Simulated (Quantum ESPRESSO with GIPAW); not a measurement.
# ¹⁹F powder pattern of Rb₂GeF₆ at rest

Rb₂GeF₆, trigonal, space group P3̄m1 (No. 164). GIPAW with PBEsol, as programmed for Quantum ESPRESSO, gave the shielding tensors, after the atoms had been relaxed in the given cell. The plot shows what the F site would give in a powder that doesn't spin, from the shielding tensor alone; couplings to other nuclei are left out, and 4.2 ppm of broadening is added. No reference line is used, so all values count from the isotropic shift.

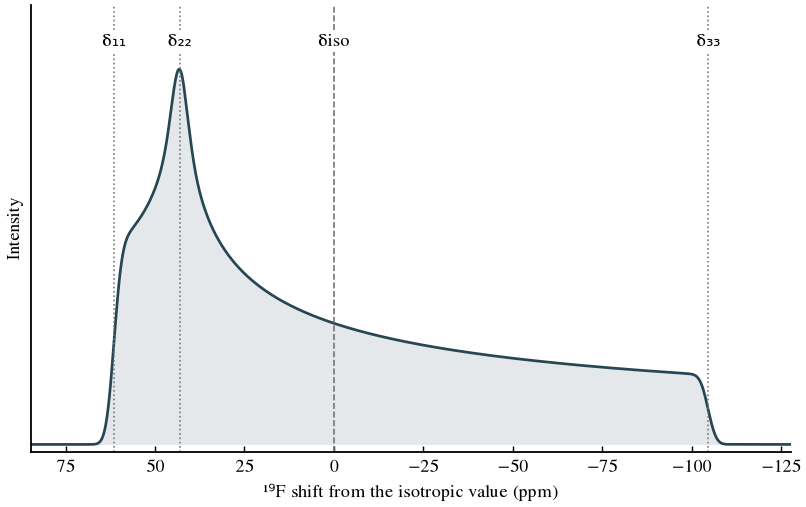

**At which shifts do the tensor's principal values lie?** 61.5, 43.1 and −104.6 ppm: the two ends and the peak between them.

**Where would the line stand under fast magic-angle spinning?** At zero, their mean.

**How large is the span?** 166.1 ppm.

Each F atom has one Ge and four Rb at 1.82 to 3.07 Å. The most shielded direction (δ₃₃) points along the short bond to Ge.

Unless a measurement is named, the values are calculated.

Measured cost of this study's runs, whether or not they are used above (PBEsol, Rb2GeF6, 9 atoms, k-mesh 3×3×3, cutoff 55 Ry), all on 4 MPI ranks of Arm Neoverse V1, shared host:

| program | run | wall time |
| --- | --- | --- |
| Quantum ESPRESSO's pw.x | SCF | 26 s |
| Quantum ESPRESSO's gipaw.x | NMR shieldings | 4.6 min |

Each time is that of one step. Some steps read the files of earlier runs, which need not all be listed here.

[This study's Quantum ESPRESSO runs used a patched development version (8.0dev).]
